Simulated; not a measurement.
**Cl₂H₂HfSe₂: inputs that go wrong**

3 inputs were typed for Cl₂H₂HfSe₂. Each is run as it stands; the log then has to tell whether the result can be used.

Program: an electronic-structure code, Gaussian basis. Level of theory: the settings change from run to run. These are calculated values, not measurements.

### 1 The geometry

The structure was relaxed beforehand with PBE0-D4 in a triple-zeta def2 set. Hf takes a core potential in def2 sets; no spin-orbit term is included.

SMILES `[Cl][Hf]([Cl])([SeH])[SeH]`, 7 atoms, charge 0, spin multiplicity 1.

Atoms are counted from 1 here; the program's logs count them from 0.

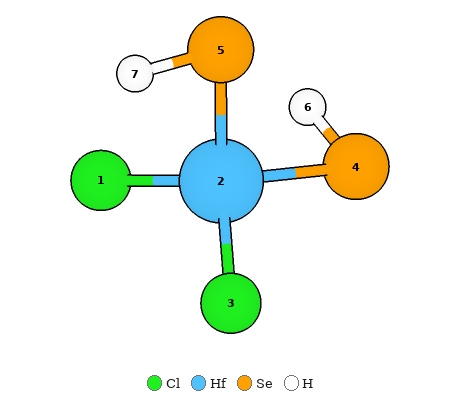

The geometry (chlorine green, hafnium blue, selenium orange, hydrogen white); atoms are numbered from 1 in the order of the file.

### 2 Try 1

in.yaml reads:

```yaml
crystal:
  periodic: [false, false, false]
  atoms:
    - {symbol: Cl, position_ang: [-2.115180, -0.923635, 0.641000]}
    - {symbol: Hf, position_ang: [0.035654, -0.451898, -0.110766]}
    - {symbol: Cl, position_ang: [1.346641, -2.363238, -0.253821]}
    - {symbol: Se, position_ang: [0.007388, 0.684621, -2.387431]}
    - {symbol: Se, position_ang: [1.113412, 1.266573, 1.437365]}
    - {symbol: H, position_ang: [-1.188685, 1.402653, -1.905264]}
    - {symbol: H, position_ang: [0.800780, 0.384924, 2.578917]}
basis:
  gaussian: {orbitals: def2-SVPD}
hamiltonian: {xc: {name: wB97X-D}, dispersion: d3bjatm}
accuracy: high
output: {forces: true}
```

Command:

```sh
> dft run in.yaml --threads 4 --pin off --events-out ev --progress --plain --max-ram 11315MiB
```

Log:

```text
Error: YAML parse error: error: line 13 column 19: hamiltonian.xc: no functional is named "wB97X-D"; the names, which are not case-sensitive, are SVWN5, SPW92, PBE, PBE0, PBEsol, revPBE, revPBE0, RPBE, rPW86-PBE, HSE06, wPBEh, LC-wPBE, HISS, HF, BLYP, B3LYP, B3LYP5, BHLYP, CAM-B3LYP, r2SCAN, r2SCANh, r2SCAN0, r2SCAN50, B97, wB97, wB97X, wB97X-V, B97M-V, wB97M-V, B2PLYP, B2GP-PLYP, PBE0-DH, PBE-QIDH
  --> <input>:13:19
   |
11 | basis:
12 |   gaussian: {orbitals: def2-SVPD}
13 | hamiltonian: {xc: {name: wB97X-D}, dispersion: d3bjatm}
   |                   ^ hamiltonian.xc: no functional is named "wB97X-D"; the names, which are not case-sensitive, are SVWN5, SPW92, PBE, PBE0, PBEsol, revPBE, revPBE0, RPBE, rPW86-PBE, HSE06, wPBEh, LC-wPBE, HISS, HF, BLYP, B3LYP, B3LYP5, BHLYP, CAM-B3LYP, r2SCAN, r2SCANh, r2SCAN0, r2SCAN50, B97, wB97, wB97X, wB97X-V, B97M-V, wB97M-V, B2PLYP, B2GP-PLYP, PBE0-DH, PBE-QIDH
14 | accuracy: high
15 | output: {forces: true}
   |
```

Run time: 0.05 s. Hardware: 4 threads of Arm Neoverse V1, shared host.

What is wrong: Refused before any calculation. The method's name isn't one that the program takes here. To mend it, name a functional that the program knows.

### 3 Try 2

in.yaml reads:

```yaml
crystal:
  periodic: [false, false, false]
  atoms:
    - {symbol: Cl, position_ang: [-2.048793, -0.875358, 0.678585]}
    - {symbol: Hf, position_ang: [0.039409, -0.526434, -0.078068]}
    - {symbol: Cl, position_ang: [1.474012, -2.458113, -0.184456]}
    - {symbol: Se, position_ang: [0.041563, 0.784237, -2.339281]}
    - {symbol: Se, position_ang: [0.982451, 1.366162, 1.333439]}
    - {symbol: H, position_ang: [-1.273162, 1.431432, -1.918863]}
    - {symbol: H, position_ang: [0.846688, 0.351293, 2.444482]}
basis:
  gaussian: {orbitals: def2-TZVPPP, fitting: {mean_field: cc-pVTZ-jkfit}}
hamiltonian: {xc: {name: B97M-V}}
```

The command is unchanged.

Log:

```text
Error: <dir> can't be read: No such file or directory (os error 2)
```

Wall time 0.05 s (4 threads of Arm Neoverse V1, shared host).

**Diagnosis.** The run ended at the input check. It says: «<dir> can't be read: No such file or directory (os error 2)» The basis set isn't in the library under that name. Fix: name a listed orbital basis. Its coordinates are also moved off the relaxed structure.

### 4 Try 3

in.yaml reads:

```yaml
crystal:
  periodic: [false, false, false]
  atoms:
    - {symbol: Cl, position_ang: [-4.653396, -2.031996, 1.410199]}
    - {symbol: Hf, position_ang: [0.078438, -0.994176, -0.243685]}
    - {symbol: Cl, position_ang: [2.962610, -5.199125, -0.558407]}
    - {symbol: Se, position_ang: [0.016254, 1.506166, -5.252348]}
    - {symbol: Se, position_ang: [2.449507, 2.786460, 3.162203]}
    - {symbol: H, position_ang: [-2.615106, 3.085836, -4.191580]}
    - {symbol: H, position_ang: [1.761715, 0.846834, 5.673618]}
basis:
  gaussian: {orbitals: def2-SVPD, point_charges: [{charge: 2.00, position_ang: [5.607, 0.537, 0.732]}]}
hamiltonian: {xc: {name: SVWN5}}
output: {forces: true}
```

Launched as before.

Log, shortened:

```text
Functional definition: SVWN5
  name "SVWN5"
  cite "Dirac, Proc. Camb. Phil. Soc. 26, 376 (1930) doi:10.1017/S0305004100016108"
  cite "Slater, Phys. Rev. 81, 385 (1951) doi:10.1103/PhysRev.81.385"
  cite "Vosko, Wilk & Nusair, Can. J. Phys. 58, 1200 (1980) doi:10.1139/p80-159"
[...]
1902 factors; their error is unknown
[...]
mean field -156772.08682075 eV, -5761.2679267255 hartree, gradient 2.4e-8 eV, S^2 0.000000; 18 other end points of the search recorded, 0 dependent functions left out
[...]
reference -156772.08691516 eV, -5761.2679301950 hartree; 58, 58 occupied and 129, 129 virtual orbitals, 1902 factors
Total energy: -156772.08691516 eV, -5761.2679301950 hartree
Atom 0 at    -4.653396    -2.031996     1.410199 Å, force     0.266266     0.066539    -0.086384 eV/Å
Atom 1 at     0.078438    -0.994176    -0.243685 Å, force    -0.243832    -0.230255    -0.010840 eV/Å
Atom 2 at     2.962610    -5.199125    -0.558407 Å, force    -0.090287     0.458255     0.054589 eV/Å
Atom 3 at     0.016254     1.506166    -5.252348 Å, force    -1.020316     0.540233     0.548189 eV/Å
Atom 4 at     2.449507     2.786460     3.162203 Å, force     0.531218    -1.431947     0.152642 eV/Å
Atom 5 at    -2.615106     3.085836    -4.191580 Å, force     0.994093    -0.595441    -0.425316 eV/Å
Atom 6 at     1.761715     0.846834     5.673618 Å, force     0.288043     0.712290    -0.964465 eV/Å
Dipole moment:    -2.611873     0.710250    -1.535282 e Å
```

Wall time 58 s (4 threads of Arm Neoverse V1, shared host); peak memory 0.52 GiB.

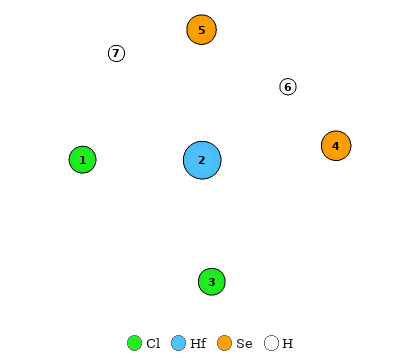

The geometry of this input.

Diagnosis: It ended without an error, which proves nothing about the input. The geometry is stretched to more than twice its size. The shortest distance is 3.25 Å (Se5–H7), against 1.48 Å in the relaxed molecule. Its energy is no property of the relaxed molecule. Fix: use the relaxed coordinates, and remove the point charge.

### 5 How the tries ended

| try | level | ended | cause | time |
| --- | --- | --- | --- | --- |
| 1 | wB97X-D/def2-SVPD | refused | the method's name isn't one that the program takes here | 0.05 s |
| 2 | B97M-V/def2-TZVPPP | refused | the basis set isn't in the library under that name | 0.05 s |
| 3 | SVWN5/def2-SVPD | converged | the geometry is stretched to more than twice its size | 58 s |

**Reading.** 2 refused, 1 converged. A refusal costs next to no computing time. The dangerous case is the input that converges on a wrong geometry, charge, spin, basis or grid: often only a look at the input shows it.
